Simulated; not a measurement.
# Bilayer GaSe in a field along the normal: induced dipole (PBEsol)

A gate puts a field across bilayer GaSe. How large is the induced dipole, and what happens to the gap?

All values are computed: unnamed code, PBEsol, plane waves, no spin–orbit coupling; sawtooth field with a dipole correction, atoms held at their zero-field places, cell area 12.13 Å². The field is the one in the vacuum. Energy changes count from the zero-field run.

| field (V/Å) | dipole (e·Å) | energy change (meV) | gap on the path (eV) |
| --- | --- | --- | --- |
| 0.05 | 0.045 | -1.1 | 1.46 |
| 0.1 | ? | ? | ? |
| 0.2 | 0.180 | -18.0 | 1.44 |
| 0.3 | 0.270 | -40.5 | 1.41 |
| 0.4 | 0.360 | -72.0 | 1.36 |

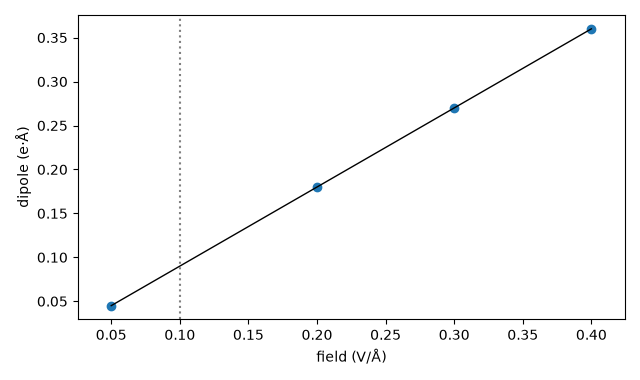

The shown rows (points), the fit (line) and the place of the withheld row (dotted).

**Fit.** A least-squares line through the shown values, as rounded, is dipole = 0.000 + 0.9 × field (V/Å); it misses them by 0.000 e·Å at most. The fit misses the rows by 0.000 e·Å on average, and their plain mean by 0.101 e·Å, so the fit does better. The slope is the electronic polarisability of the cell, α = 0.9 e·Å²/V. It also sets the energy, −αF²/2 for a sheet without a dipole of its own: -72.0 meV at 0.4 V/Å. From the weakest to the strongest field the gap on the path changes by -0.10 eV, since the field shifts the levels of one sheet against the other.

**The withheld row.** The prediction is 0.000 + 0.9 × (0.1) = 0.090 e·Å. The run gave dipole 0.090 e·Å, energy change -4.5 meV, gap on the path 1.46 eV. The miss in dipole is +0.000 e·Å, within the scatter of the fitted rows. The mean of the shown rows would have missed by -0.124 e·Å.

Ions don't move, so the lattice part of the screening is missing; semilocal functionals overestimate polarisabilities somewhat.

Wall times in the study that this comes from, which may hold more runs than are used here (GaSe, 8 atoms, cutoff 420 eV), all on 4 threads of Intel Xeon at 2.50GHz (Skylake/Cascade Lake), shared host:

| run | level | k-mesh | runs | wall time |
| --- | --- | --- | --- | --- |
| relaxation of atoms | PBEsol+D3(BJ) | 6×6×1 | 1 | 19 s |
| SCF, states at listed k-points and DOS | PBEsol | 12×12×1 | 1 | 38 s |
| SCF and bands | PBEsol | 12×12×1 | 5 | 65 to 70 s each |
